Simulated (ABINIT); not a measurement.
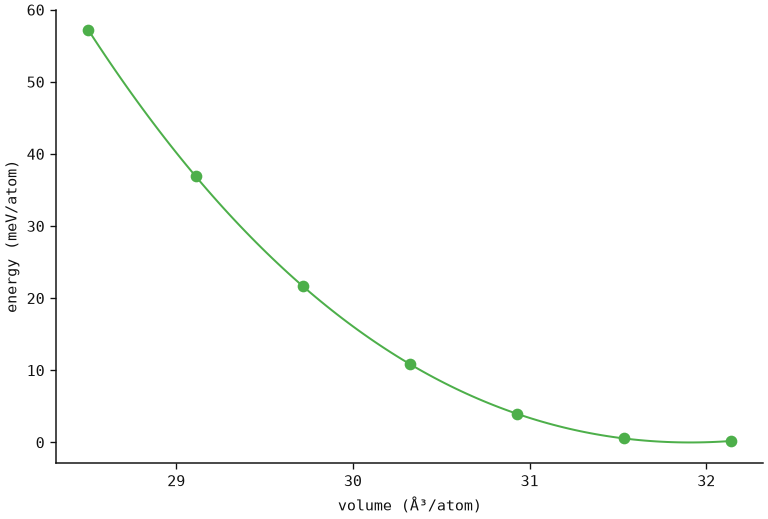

The figure shows the energy against volume for Pb, space group Fm-3m (No. 225).

Starting cell:
```
Pb
1.0
     0.00000    2.47502    2.47502
     2.47502    0.00000    2.47502
     2.47502    2.47502    0.00000
Pb
1
Direct
  0.00000 0.00000 0.00000
```

Method: plane-wave DFT, no spin polarisation; energies at scaled volumes of the given cell, shape and fractions fixed, counted from the fit's minimum, third-order Birch-Murnaghan fit (ABINIT 10.8.3). Level: PBE.

| setting | value |
| --- | --- |
| k mesh | 9×9×9 |
| occupations | Fermi–Dirac |
| smearing width | 0.05 eV |
| potentials | unnamed-code NC PBE |
| wave cutoff | 843.6 eV |

From this curve and the settings, what does the calculation give for the pressure at the same points?

The pressure falls from 6.04 GPa at volume 28.50 Å³/atom to −0.29 GPa at 32.14 Å³/atom, and changes sign near 31.91 Å³/atom.

```json
{"volume (Å³/atom)": "28.50", "pressure (GPa)": "6.04"}
{"volume (Å³/atom)": "29.11", "pressure (GPa)": "4.65"}
{"volume (Å³/atom)": "29.72", "pressure (GPa)": "3.41"}
{"volume (Å³/atom)": "30.32", "pressure (GPa)": "2.31"}
{"volume (Å³/atom)": "30.93", "pressure (GPa)": "1.33"}
{"volume (Å³/atom)": "31.54", "pressure (GPa)": "0.47"}
{"volume (Å³/atom)": "32.14", "pressure (GPa)": "-0.29"}
```

Caveats: pressures at fixed basis lie under the slope of the energies; spin-orbit coupling left out, heavy elements.

Time and hardware: the PBE equation of state behind this took 2.3 min of wall time on one thread of Arm Neoverse V2. The command was `abinit run.abi > log 2>&1`. The host was shared with other jobs, which can slow a run.
